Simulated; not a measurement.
Run report: PbO2, field-gradient calculation

- system: PbO2 (Fm-3m, 24 atoms in the cell)
- method: DFT, PBE, plane-wave PAW, default files, scalar-relativistic, no spin polarisation

It belongs to a series of runs on one base structure; here: core holes.

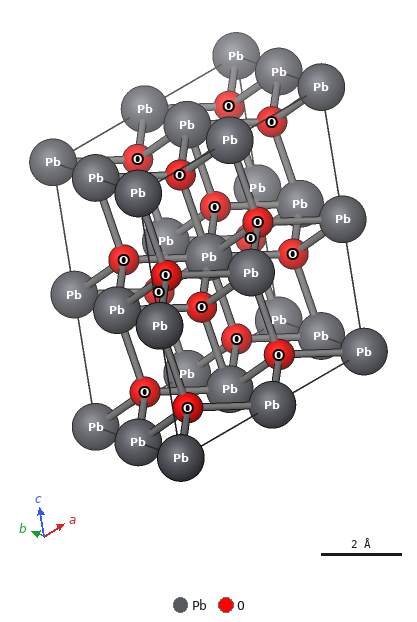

**Figure 1.** The structure as given in the input (ball-and-stick view of the cell of the calculation, seen slightly off an axis). Near neighbours in the crystal (not all of them lie inside the picture): Pb has 8 O at 2.23 Å; O has 4 Pb at 2.23 Å.

**The input**
```yaml
crystal:
  lattice:
    - [0.0, 5.14, 5.14]
    - [5.14, 0.0, 5.14]
    - [5.14, 5.14, 0.0]
  atoms:
    - { symbol: Pb, position: [0.0, 0.0, 0.0] }
    - { symbol: Pb, position: [0.0, 0.0, 0.5] }
    - { symbol: Pb, position: [0.0, 0.5, 0.0] }
    - { symbol: Pb, position: [0.0, 0.5, 0.5] }
    - { symbol: Pb, position: [0.5, 0.0, 0.0] }
    - { symbol: Pb, position: [0.5, 0.0, 0.5] }
    - { symbol: Pb, position: [0.5, 0.5, 0.0] }
    - { symbol: Pb, position: [0.5, 0.5, 0.5] }
    - { symbol: O, position: [0.125, 0.125, 0.125] }
    - { symbol: O, position: [0.125, 0.125, 0.625] }
    - { symbol: O, position: [0.125, 0.625, 0.125] }
    - { symbol: O, position: [0.125, 0.625, 0.625] }
    - { symbol: O, position: [0.625, 0.125, 0.125] }
    - { symbol: O, position: [0.625, 0.125, 0.625] }
    - { symbol: O, position: [0.625, 0.625, 0.125] }
    - { symbol: O, position: [0.625, 0.625, 0.625] }
    - { symbol: O, position: [0.375, 0.375, 0.375] }
    - { symbol: O, position: [0.375, 0.375, 0.875] }
    - { symbol: O, position: [0.375, 0.875, 0.375] }
    - { symbol: O, position: [0.375, 0.875, 0.875] }
    - { symbol: O, position: [0.875, 0.375, 0.375] }
    - { symbol: O, position: [0.875, 0.375, 0.875] }
    - { symbol: O, position: [0.875, 0.875, 0.375] }
    - { symbol: O, position: [0.875, 0.875, 0.875] }
kpoints:
  mp_grid: { grid: [5, 5, 5] }
scf:
  occupations: { method: fermi_dirac, width: 0.05 }
hamiltonian:
  xc: pbe
  pseudopotentials: { kind: paw }
output:
  forces: true
  efg: { quadrupole_moments_barn: { O: -0.02558 }, contact_densities: true }
  core_levels:
    shells: { Pb: "4f", O: "1s" }
    counted_from: fermi_level
    add_spin: false
```

Command:
```bash
dft run input.yaml --threads 1 --pin off --max-ram 2560MiB --backend cpu --events-out ev --progress --plain --runs-dir out
```

**Log**
```
Pb: output.efg is read without spin–orbit coupling, which moves field gradients at and beside such atoms by some per cent and up to a factor of two; PAW files take it under magnetization.noncollinear and magnetization.spin_orbit
Engine: dft, aarch64-unknown-linux-gnu
Pseudopotentials: kind: paw
Pseudopotential: Pb, paw, valence charge 14, recommended cutoff 420 eV (normal), Pb.paw
Pseudopotential: O, paw, valence charge 6, recommended cutoff 420 eV (normal), O.paw
Functional definition: PBE
  parameter kappa = 0.804
  parameter beta = 0.06672455060314922
  exchange = pbe_x(kappa = kappa, mu = beta*pi^2/3)
  correlation = pbe_c(beta = beta)
Crystal: 24 atoms, lattice volume = 271.593 Å³
Basis set: ecut = 420 eV, 5209 PW (Γ), exchange–correlation on 100×100×100 points (8 copies of the dense FFT grid, shifted against one another)
Bands: 128, of which v1, the nominal top of the filled ones, is band 104 counted from 1 (103 counted from 0)
Symmetry: 384 space group operations
Space group: Fm-3m (ITA 225), of the structure as read, at distance tolerance 6.5e-5 Å
k-points: 10 of 125
Non-local potential: Pb, projectors of the file, l = 0: 2, l = 1: 2, l = 2: 2, l = 3: 2
Non-local potential: O, projectors of the file, l = 0: 2, l = 1: 2, l = 2: 1
PAW form: soft (Blöchl's): semilocal exchange-correlation on the pseudo side does not see the compensation charge
PAW one-centre angular grid: Pb, 590 points (default); XC on 64 Gauss nodes
PAW one-centre angular grid: O, 110 points (default); XC on 64 Gauss nodes
Initial density: superposition of atomic densities (neutral atoms: chi_scale 0, normalization atom), corrected by the library's trained network
Initial wavefunctions: pseudopotential atomic-orbital guess
Functional: x = pbe(κ = 0.804, μ = 0.2195149727645171), c = pbe(β = 0.06672455060314922)
SCF iter   1: F=—  HF=-104303.676340 eV  |F-HF|=—  |Δ(HF+E_count)|=         —  Δρ=3.85e-3  dr2=4.16e-2  ethr=1.77e-3  ⟨swp⟩=7.4  Hψ=6166  notcnv=0  defer=59
preconditioner: auto → LDOS  [metal: Δε(μ)=0.097 eV  Ē_g=16.866 eV  σ=0.050 eV  W_gap=0.44  n_scr=64 (ndim 8)  ℏωp=32.5 eV  f_vac=0.039  D(μ)=1.98/eV (n_scr^D=8)  β→1.0]
SCF iter   2: F=—  HF=-104303.683604 eV  |F-HF|=—  |Δ(HF+E_count)|=   7.26e-3  Δρ=4.91e-3  dr2=5.90e-2  ethr=2.00e-5  ⟨swp⟩=3.0  Hψ=2821  notcnv=0  defer=160
SCF iter   3: F=—  HF=-104303.664281 eV  |F-HF|=—  |Δ(HF+E_count)|=   1.93e-2  Δρ=6.15e-4  dr2=6.14e-4  ethr=2.00e-5  ⟨swp⟩=2.9  Hψ=2311  notcnv=0  defer=160
SCF iter   4: F=—  HF=-104303.664067 eV  |F-HF|=—  |Δ(HF+E_count)|=   2.14e-4  Δρ=1.38e-4  dr2=3.24e-5  ethr=2.95e-7  ⟨swp⟩=3.0  Hψ=2527  notcnv=0  defer=160
SCF iter   5: F=—  HF=-104303.663408 eV  |F-HF|=—  |Δ(HF+E_count)|=   6.59e-4  Δρ=2.57e-5  dr2=1.03e-6  ethr=1.56e-8  ⟨swp⟩=2.3  Hψ=2195  notcnv=0  defer=160
SCF iter   6: F=-104303.663408 eV  HF=-104303.663408 eV  |F-HF|=2.31e-8  |Δ(HF+E_count)|=   3.01e-7  Δρ=4.24e-6  dr2=2.82e-8  ethr=4.81e-11  ⟨swp⟩=14.1  Hψ=8191  notcnv=0
SCF 1 converged in 6 iterations: F = -104303.663408 eV  dr2 = 2.82e-8
  greatest PAW one-centre occupation: 0.987 electrons in one spin orbital (limit 2), on the Pb atom at site 7 (counted from 0), in its partial waves of l = 2
```

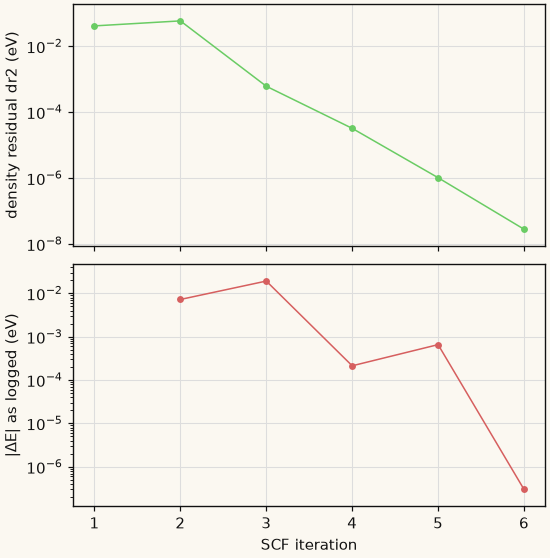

**Figure 2.** Convergence of the self-consistent field: density residual dr2 and size of the energy change against the SCF iteration. The residual falls almost steadily, with no more than small rises.

```
── core hole 1/2: 4f of Pb 0 ──
── 4f of Pb 0: 136.911 eV over the cell without the hole, in 8 iterations ──
── core hole 2/2: 1s of O 8 ──
── 1s of O 8: 527.659 eV over the cell without the hole, in 9 iterations ──
SCF converged after 6 iterations
Free energy (F): -104303.663408 eV
Harris-Foulkes:  -104303.663408 eV  (|F-HF|=2.31e-8)
Internal energy: -104303.642916 eV  (E = F + TS)
E sigma→0 (E₀):  -104303.653162 eV
Entropy (-TS):   -0.020492 eV (-0.854 meV/atom)
Fermi energy:    12.422677 eV
--- Per-component energies (eV) ---
  E_band       = 445.831565
  E_kinetic    = 5200.061821
  E_local      = -10891.369899  (includes V_loc(G=0)·N_el)
  E_nonlocal   = 3627.395160
  E_hartree    = 4242.689739
  E_xc         = -2923.295280
  E_vxc        = -2545.199047  (∫ρ·V_xc dr)
  E_paw        = -85891.254902  (= ΣΔE_a)
  E_vpaw       = -3430.492933  (= ΣTr[D̂ρ^β])
  E_aug_tail   = 0.039247  (compensation charges beyond the density's cutoff)
  E_ewald      = -17667.908802
  E_smearing   = -0.020492  (= −TS)
  E_closure    = -0.000000  (closes the sum)
  Σ components = -104303.663408   (vs F -104303.663408, Δ=0.00e0)
--- Forces (eV/Å), atoms counted from 1 ---
  atom   1  Pb     0.00000000     0.00000000    -0.00000000
  atom   2  Pb     0.00000000    -0.00000000    -0.00000000
  atom   3  Pb     0.00000000    -0.00000000    -0.00000000
  atom   4  Pb     0.00000000    -0.00000000    -0.00000000
  atom   5  Pb     0.00000000    -0.00000000     0.00000000
  atom   6  Pb     0.00000000    -0.00000000     0.00000000
  atom   7  Pb     0.00000000    -0.00000000     0.00000000
  atom   8  Pb     0.00000000    -0.00000000     0.00000000
  atom   9  O     -0.00000000    -0.00000000    -0.00000000
  atom  10  O      0.00000000     0.00000000    -0.00000000
  atom  11  O     -0.00000000     0.00000000    -0.00000000
  atom  12  O     -0.00000000     0.00000000    -0.00000000
  atom  13  O     -0.00000000    -0.00000000    -0.00000000
  atom  14  O     -0.00000000    -0.00000000     0.00000000
  atom  15  O      0.00000000     0.00000000     0.00000000
  atom  16  O     -0.00000000     0.00000000     0.00000000
  atom  17  O     -0.00000000    -0.00000000     0.00000000
  atom  18  O     -0.00000000    -0.00000000     0.00000000
  atom  19  O     -0.00000000     0.00000000     0.00000000
  atom  20  O      0.00000000     0.00000000     0.00000000
  atom  21  O     -0.00000000     0.00000000    -0.00000000
  atom  22  O     -0.00000000    -0.00000000    -0.00000000
  atom  23  O     -0.00000000     0.00000000    -0.00000000
  atom  24  O     -0.00000000    -0.00000000    -0.00000000
  max |Σ_I F_I| component: 1.19e-17 eV/Å
--- PAW observables at the nuclei: V_zz in 10²¹ V/m², potentials from the cell's mean, atoms counted from 1 ---
  atom   1  Pb V_zz =    -0.000000   η = 0.0000   by run symmetry: forbidden
            electrostatic potential = -17484.861526 V   contact ρ = 16531337.930204 e/Å³
  atom   2  Pb V_zz =    -0.000000   η = 0.0000   by run symmetry: forbidden
            electrostatic potential = -17484.861526 V   contact ρ = 16531337.930204 e/Å³
  atom   3  Pb V_zz =    -0.000000   η = 0.0000   by run symmetry: forbidden
            electrostatic potential = -17484.861526 V   contact ρ = 16531337.930204 e/Å³
  atom   4  Pb V_zz =    -0.000000   η = 0.0000   by run symmetry: forbidden
            electrostatic potential = -17484.861526 V   contact ρ = 16531337.930204 e/Å³
  atom   5  Pb V_zz =    -0.000000   η = 0.0000   by run symmetry: forbidden
            electrostatic potential = -17484.861526 V   contact ρ = 16531337.930204 e/Å³
  atom   6  Pb V_zz =    -0.000000   η = 0.0000   by run symmetry: forbidden
            electrostatic potential = -17484.861526 V   contact ρ = 16531337.930204 e/Å³
  atom   7  Pb V_zz =    -0.000000   η = 0.0000   by run symmetry: forbidden
            electrostatic potential = -17484.861526 V   contact ρ = 16531337.930204 e/Å³
  atom   8  Pb V_zz =    -0.000000   η = 0.0000   by run symmetry: forbidden
            electrostatic potential = -17484.861526 V   contact ρ = 16531337.930204 e/Å³
  atom   9  O  V_zz =    -0.000000   η = 0.0000   by run symmetry: forbidden   C_q = +0.0000 MHz
            electrostatic potential = -632.062523 V   contact ρ = 2159.985374 e/Å³
  atom  10  O  V_zz =    -0.000000   η = 0.0000   by run symmetry: forbidden   C_q = +0.0000 MHz
            electrostatic potential = -632.062523 V   contact ρ = 2159.985374 e/Å³
  atom  11  O  V_zz =    -0.000000   η = 0.0000   by run symmetry: forbidden   C_q = +0.0000 MHz
            electrostatic potential = -632.062523 V   contact ρ = 2159.985374 e/Å³
  atom  12  O  V_zz =    -0.000000   η = 0.0000   by run symmetry: forbidden   C_q = +0.0000 MHz
            electrostatic potential = -632.062523 V   contact ρ = 2159.985374 e/Å³
  atom  13  O  V_zz =    -0.000000   η = 0.0000   by run symmetry: forbidden   C_q = +0.0000 MHz
            electrostatic potential = -632.062523 V   contact ρ = 2159.985374 e/Å³
  atom  14  O  V_zz =    -0.000000   η = 0.0000   by run symmetry: forbidden   C_q = +0.0000 MHz
            electrostatic potential = -632.062523 V   contact ρ = 2159.985374 e/Å³
  atom  15  O  V_zz =    -0.000000   η = 0.0000   by run symmetry: forbidden   C_q = +0.0000 MHz
            electrostatic potential = -632.062523 V   contact ρ = 2159.985374 e/Å³
  atom  16  O  V_zz =    -0.000000   η = 0.0000   by run symmetry: forbidden   C_q = +0.0000 MHz
            electrostatic potential = -632.062523 V   contact ρ = 2159.985374 e/Å³
  atom  17  O  V_zz =    -0.000000   η = 0.0000   by run symmetry: forbidden   C_q = +0.0000 MHz
            electrostatic potential = -632.062523 V   contact ρ = 2159.985374 e/Å³
  atom  18  O  V_zz =    -0.000000   η = 0.0000   by run symmetry: forbidden   C_q = +0.0000 MHz
            electrostatic potential = -632.062523 V   contact ρ = 2159.985374 e/Å³
  atom  19  O  V_zz =    -0.000000   η = 0.0000   by run symmetry: forbidden   C_q = +0.0000 MHz
            electrostatic potential = -632.062523 V   contact ρ = 2159.985374 e/Å³
  atom  20  O  V_zz =    -0.000000   η = 0.0000   by run symmetry: forbidden   C_q = +0.0000 MHz
            electrostatic potential = -632.062523 V   contact ρ = 2159.985374 e/Å³
  atom  21  O  V_zz =    -0.000000   η = 0.0000   by run symmetry: forbidden   C_q = +0.0000 MHz
            electrostatic potential = -632.062523 V   contact ρ = 2159.985374 e/Å³
  atom  22  O  V_zz =    -0.000000   η = 0.0000   by run symmetry: forbidden   C_q = +0.0000 MHz
            electrostatic potential = -632.062523 V   contact ρ = 2159.985374 e/Å³
  atom  23  O  V_zz =    -0.000000   η = 0.0000   by run symmetry: forbidden   C_q = +0.0000 MHz
            electrostatic potential = -632.062523 V   contact ρ = 2159.985374 e/Å³
  atom  24  O  V_zz =    -0.000000   η = 0.0000   by run symmetry: forbidden   C_q = +0.0000 MHz
            electrostatic potential = -632.062523 V   contact ρ = 2159.985374 e/Å³
--- Band table (eV; the first three rows and the last of 10) ---
  k-point 0: bands = ["-7.4910", "-6.5577", "-6.5577", "-6.5577", "-6.5577", "-6.2641", "-6.2641", "-6.2641", "-5.5902", "-5.5902", "-5.5902", "-5.2467", "-5.2467", "-5.2467", "-5.2467", "-3.6518", "-3.6175", "-3.6175", "-3.6175", "-3.4842", "-3.4842", "-3.4842", "-3.4842", "-3.4842", "-3.4842", "-3.4842", "-3.4842", "-3.4217", "-3.4217", "-3.4217", "-3.1731", "-3.1731", "-3.1729", "-3.1729", "-3.1729", "-3.1729", "-3.1729", "-3.1729", "-3.0962", "-3.0962", "-3.0962", "-3.0962", "-3.0962", "-3.0962", "-3.0962", "-3.0962", "-3.0666", "-3.0666", "-3.0666", "-1.7348", "-1.7348", "-1.7348", "-1.7348", "-0.7884", "-0.7884", "-0.7884", "3.3851", "3.3851", "3.3851", "5.5999", "5.5999", "5.5999", "5.5999", "6.9074", "6.9074", "6.9074", "6.9074", "6.9074", "6.9074", "8.3784", "8.3784", "8.3784", "8.3784", "8.9368", "8.9368", "8.9368", "8.9368", "8.9368", "8.9368", "8.9368", "8.9368", "10.1511", "10.1511", "10.1511", "10.7329", "10.7329", "10.7329", "10.7329", "10.7329", "10.7329", "10.7329", "10.7329", "10.8168", "10.8168", "10.8168", "10.8820", "11.9431", "11.9431", "11.9431", "12.1875", "12.1875", "12.1875", "12.1875", "12.1875", "12.1875", "14.7738", "14.7738", "14.7738", "15.9611", "15.9611", "15.9611", "15.9611", "19.6139", "19.6139", "19.6139", "19.7798", "19.7798", "19.7798", "20.0543", "20.0543", "20.0543", "20.0543", "22.1465", "22.1465", "22.1465", "23.0840", "23.0840", "23.0840"]
  k-point 1: bands = ["-7.3867", "-6.5859", "-6.4947", "-6.4947", "-6.4947", "-6.2147", "-6.2147", "-6.2147", "-5.6985", "-5.6985", "-5.6985", "-5.3940", "-5.3940", "-5.3940", "-5.3217", "-4.3573", "-3.5966", "-3.5966", "-3.4871", "-3.4871", "-3.4538", "-3.4538", "-3.4538", "-3.4002", "-3.4002", "-3.4002", "-3.3721", "-3.3721", "-3.3721", "-3.1966", "-3.1966", "-3.1966", "-3.1754", "-3.1754", "-3.1149", "-3.1149", "-3.0962", "-3.0962", "-3.0962", "-3.0778", "-3.0778", "-3.0778", "-3.0682", "-3.0682", "-3.0682", "-3.0396", "-3.0396", "-3.0396", "-2.8814", "-1.7484", "-1.7484", "-1.7484", "-1.7139", "-0.9561", "-0.9561", "-0.9561", "3.5208", "3.5208", "3.5208", "5.2484", "5.2484", "5.2484", "5.7975", "7.0495", "7.0495", "7.0495", "7.0565", "7.0565", "7.0565", "8.2559", "8.2559", "8.2559", "8.5615", "8.6455", "8.6455", "8.6455", "9.0389", "9.0389", "9.1147", "9.2760", "9.2760", "9.2760", "10.0094", "10.0094", "10.0841", "10.7472", "10.7472", "10.8258", "10.8258", "10.9425", "10.9425", "10.9425", "10.9610", "10.9610", "10.9610", "11.7710", "11.7710", "11.7710", "12.0061", "12.0061", "12.0061", "12.0859", "12.0859", "12.0859", "12.4417", "14.9104", "14.9104", "14.9104", "15.7099", "15.8643", "15.8643", "15.8643", "19.5453", "19.6706", "19.6706", "19.6706", "19.8899", "20.0398", "20.0398", "20.1453", "20.1453", "20.1453", "22.3938", "22.3938", "22.3938", "22.6688", "22.6688", "22.8599"]
  k-point 2: bands = ["-7.1064", "-6.7713", "-6.3227", "-6.3227", "-6.3227", "-6.1513", "-6.1513", "-6.1513", "-5.8501", "-5.8501", "-5.8501", "-5.6762", "-5.6762", "-5.6762", "-5.2959", "-4.9464", "-3.5479", "-3.5479", "-3.5049", "-3.5049", "-3.3731", "-3.3731", "-3.3731", "-3.3549", "-3.3549", "-3.3549", "-3.3180", "-3.3180", "-3.3180", "-3.2725", "-3.2725", "-3.2725", "-3.1739", "-3.1739", "-3.1521", "-3.1521", "-3.0953", "-3.0953", "-3.0953", "-3.0908", "-3.0908", "-3.0908", "-2.8733", "-2.8733", "-2.8733", "-2.8520", "-2.8520", "-2.8520", "-2.2274", "-1.8196", "-1.6829", "-1.6829", "-1.6829", "-1.3519", "-1.3519", "-1.3519", "3.9266", "3.9266", "3.9266", "4.5574", "4.5574", "4.5574", "6.4620", "7.4112", "7.4112", "7.4112", "7.4711", "7.4711", "7.4711", "7.6206", "7.8622", "7.8622", "7.8622", "8.0550", "8.0550", "8.0550", "9.0312", "9.3154", "9.3154", "9.6058", "9.6803", "9.6803", "10.1319", "10.1319", "10.1319", "10.7832", "10.7832", "10.8179", "10.8179", "11.0745", "11.0745", "11.0745", "11.3667", "11.3667", "11.3667", "11.3955", "11.3955", "11.3955", "11.7432", "11.7432", "11.7432", "11.8024", "11.8024", "11.8024", "13.8788", "14.9968", "15.2430", "15.2430", "15.2430", "15.6030", "15.6030", "15.6030", "19.3498", "19.5381", "19.8769", "19.8769", "19.8769", "20.1480", "20.1480", "20.1480", "20.7527", "20.7527", "21.7334", "21.7334", "22.7003", "22.7003", "22.7003", "22.8360"]
  k-point 9: bands = ["-6.8603", "-6.5443", "-6.5443", "-6.3574", "-6.1961", "-6.1961", "-6.1191", "-6.0179", "-6.0049", "-5.8827", "-5.8320", "-5.8320", "-5.7933", "-5.5956", "-5.5956", "-5.3105", "-3.4824", "-3.4387", "-3.4261", "-3.4261", "-3.3529", "-3.3529", "-3.3463", "-3.3460", "-3.3235", "-3.3191", "-3.3077", "-3.3077", "-3.2948", "-3.2948", "-3.2292", "-3.2283", "-3.2231", "-3.2171", "-3.1987", "-3.1987", "-3.1573", "-3.1573", "-3.1510", "-3.1500", "-3.1300", "-3.0810", "-3.0692", "-3.0692", "-2.5366", "-2.4773", "-2.4773", "-2.2601", "-1.9028", "-1.8917", "-1.8846", "-1.8846", "-1.6691", "-1.6677", "-1.6677", "-1.4280", "3.6423", "3.7894", "4.1332", "4.1332", "5.0739", "5.5854", "5.5854", "6.6291", "6.9423", "7.0209", "7.4049", "7.4049", "7.7468", "8.0837", "8.3071", "8.3071", "8.4052", "8.6429", "8.6461", "8.6461", "8.7873", "8.8101", "8.9744", "8.9744", "9.3165", "9.3165", "9.9406", "10.0356", "10.1200", "10.1200", "10.6237", "10.6536", "10.8505", "10.8505", "11.0695", "11.1939", "11.4072", "11.4072", "11.5138", "11.5898", "11.5898", "11.6256", "11.6667", "11.8292", "11.9016", "11.9016", "12.1213", "12.1670", "14.2891", "14.8642", "15.0329", "15.0329", "15.4694", "15.5490", "15.6165", "15.6165", "18.7890", "18.8281", "19.3229", "19.3229", "20.5521", "20.7119", "20.7119", "21.4269", "21.4338", "21.7093", "21.7703", "22.1738", "22.1738", "22.4463", "22.4463", "22.5150"]
--- Core levels from the Fermi level (as output.core_levels.counted_from types it; a hole's nearest image at 7.3 Å) ---
  the holes have no spin, as output.core_levels.add_spin types it
  atom         alike  shell      binding/eV   shift/eV difference/eV images/eV   SCF
  Pb 0             8     4f         136.911     +0.000       136.911         –     8
  O 8             16     1s         527.659     +0.000       527.659         –     9
  the dataset of Pb with a 4f hole: scattering error 0.001 eV; free atom: scalar-relativistic, large and small components
  the two lines of Pb's 4f: 4f5/2 +2.749 eV and 4f7/2 -2.062 eV off its levels, 3 : 4 in strength
  the dataset of O with a 1s hole: scattering error 0.001 eV (0.001 eV in the local channel); free atom: scalar-relativistic, large and small components
```

**Summary**

```json
{"quantity": "outcome", "value": "converged"}
{"quantity": "space group (tolerance 0.01 Å)", "value": "Fm-3m (225)"}
{"quantity": "electrons treated", "value": "208"}
{"quantity": "free energy", "value": "−104303.6634 eV"}
{"quantity": "Fermi energy", "value": "12.423 eV"}
{"quantity": "field gradient V_zz (10²¹ V/m²)", "value": "zero at all sites"}
{"quantity": "largest force (length of the vector)", "value": "under 0.001 eV/Å"}
{"quantity": "hardware", "value": "1 thread of Arm Neoverse V1, 24 GiB of memory available, shared host"}
{"quantity": "wall time", "value": "2.2 min"}
{"quantity": "peak memory", "value": "0.75 GiB"}
```

**Notes**

The program warns: the field gradients leave out spin–orbit coupling. Spin–orbit coupling is left out, which matters for Pb.
